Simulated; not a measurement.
**Single-point calculation, with input and output: B₂SiNH₆F**

The run: single-point calculation of B₂SiNH₆F, SMILES BN(B)[SiH2]F. Method and program: RKS revPBE-D4/def2-TZVPP.

The geometry comes from this level: PBE0-D4/def2-TZVP.

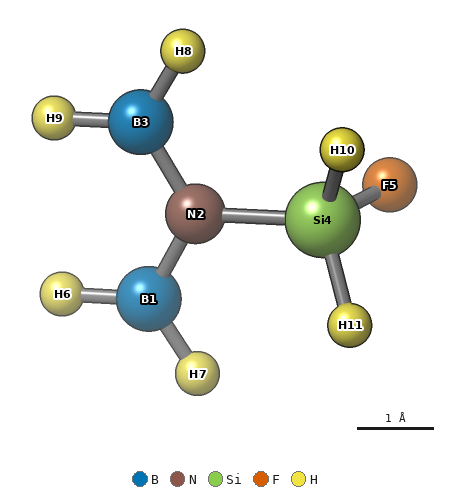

**Figure 1.** The structure as given in the input (ball-and-stick view, seen at a tilt; atoms are numbered from 1 in the order of the input).

The input
```yaml
crystal:
  periodic: [false, false, false]
  atoms:
    - {symbol: B, position_ang: [-0.927703, -0.018190, 1.287213]}
    - {symbol: N, position_ang: [0.031400, -0.167861, 0.236356]}
    - {symbol: B, position_ang: [1.243118, -0.898377, 0.447793]}
    - {symbol: Si, position_ang: [-0.244625, 0.619823, -1.299904]}
    - {symbol: F, position_ang: [0.362000, 2.094359, -1.245800]}
    - {symbol: H, position_ang: [-0.729051, -0.545655, 2.339730]}
    - {symbol: H, position_ang: [-1.913414, 0.633760, 1.092564]}
    - {symbol: H, position_ang: [2.046044, -0.970304, -0.438048]}
    - {symbol: H, position_ang: [1.432761, -1.423299, 1.503096]}
    - {symbol: H, position_ang: [0.461903, -0.119718, -2.365016]}
    - {symbol: H, position_ang: [-1.697234, 0.738463, -1.537482]}
basis:
  gaussian: {orbitals: def2-TZVPP}
hamiltonian: {xc: {name: revPBE}, dispersion: d4}
output: {orbitals: {seedname: orbitals}}
```

Launch command:
```bash
dft run in.yaml --threads 4 --pin off --events-out ev --progress --plain --max-ram 10444MiB
```

What the program printed
```
Functional definition: revPBE
  name "revPBE"
  cite "Zhang & Yang, Phys. Rev. Lett. 80, 890 (1998) doi:10.1103/PhysRevLett.80.890"
  cite "Perdew, Burke & Ernzerhof, Phys. Rev. Lett. 77, 3865 (1996) doi:10.1103/PhysRevLett.77.3865"
  parameter kappa = 1.245
  parameter beta = 0.06672455060314922
  exchange = pbe_x(kappa = kappa, mu = beta*pi^2/3)
  correlation = pbe_c(beta = beta)
1291 factors; their error is unknown
mean field evaluation 1: about -13527.1660 eV, gradient 7.1e1 eV
mean field evaluation 2: about -13498.2800 eV, gradient 1.3e2 eV
mean field evaluation 4: about -13536.7782 eV, gradient 8.3e0 eV
mean field evaluation 8: about -13536.8801 eV, gradient 4.3e-1 eV
mean field evaluation 16: about -13536.8803 eV, gradient 3.0e-5 eV
mean field -13536.88029960 eV, -497.4711753831 hartree, gradient 3.0e-5 eV, S^2 0.000000; 0 other end points of the search recorded, 0 dependent functions left out
reference -13536.88035988 eV, -497.4711775987 hartree; 23, 23 occupied and 227, 227 virtual orbitals, 1291 factors
Total energy: -13537.57723693 eV, -497.4967873578 hartree
```

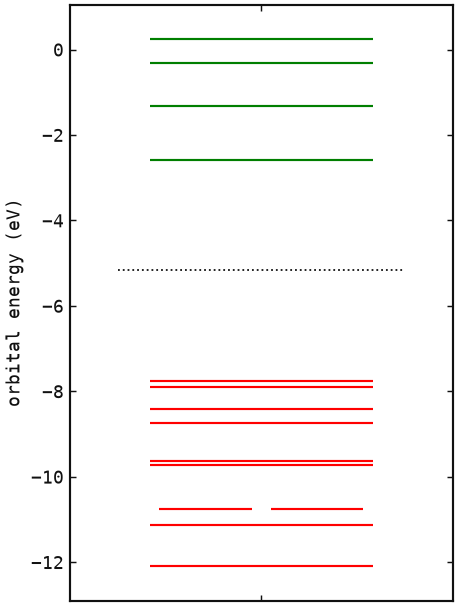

**Figure 2.** Orbital energies near the frontier; the dotted line parts filled from empty levels, and levels within 0.02 eV of each other stand side by side. Highest filled −7.75 eV, lowest empty −2.57 eV, 5.18 eV apart.

Results in brief

| quantity | value |
| --- | --- |
| outcome | converged |
| total energy | −13537.5772 eV |
| mean-field energy | −13536.8804 eV |
| dispersion energy | −0.6969 eV |
| SCF solution under orbital rotations | stable |
| HOMO | −7.75 eV |
| LUMO | −2.57 eV |
| hardware | 4 threads of Arm Neoverse V2, 23 GiB of memory available, shared host |
| wall time | 1.9 s (CPU time 7.1 s) |
| peak memory | 0.31 GiB |
